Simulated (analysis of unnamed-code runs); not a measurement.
# Image-charge correction for V_Cl in Li₂ZnCl₄, charge +1

A Cl vacancy in Li₂ZnCl₄ (Fd3̄m), in a supercell of 56 atoms by PBEsol. The plot shows how the electrostatic potential at each atom differs from that in the perfect host once the defect carries the charge +1, beside the potential of a point charge in the host's dielectric, repeated with the cell.

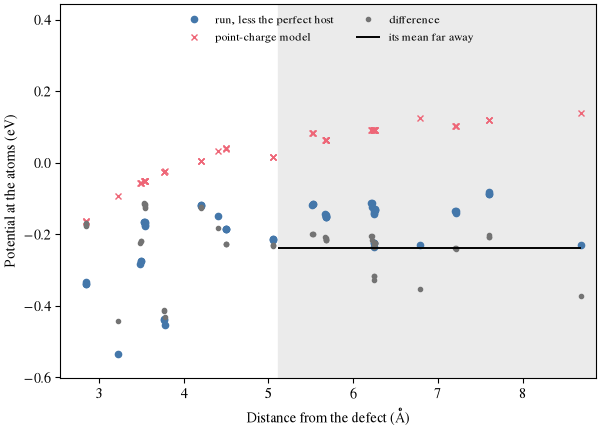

Near the defect the model needn't fit, since the charge is spread out and the atoms there have moved; far away the two should differ by a constant alone. The shaded range begins at 5.1 Å, the radius of the largest sphere that fits into the cell around the defect. Over the 29 atoms there the difference averages −0.237 eV, with a spread of 0.048 eV. The correction to the formation energy is the model's energy plus the charge times that shift: 0.25 + (+1) × (−0.24) = 0.01 eV.

Unless a measurement is named, the values are calculated.

Wall times in the study that this comes from, which may hold more runs than are used here (relaxation of atoms, Li16Zn8Cl31, 55 atoms, k-mesh 1×1×1, cutoff 420 eV), all on 2 threads of Arm Neoverse V1, shared host:

| level | charge | wall time |
| --- | --- | --- |
| PBEsol | -1 | 3.4 min |
| PBEsol, spin-polarised | 0 | 4 min |
| PBEsol | +1 | 2.8 min |
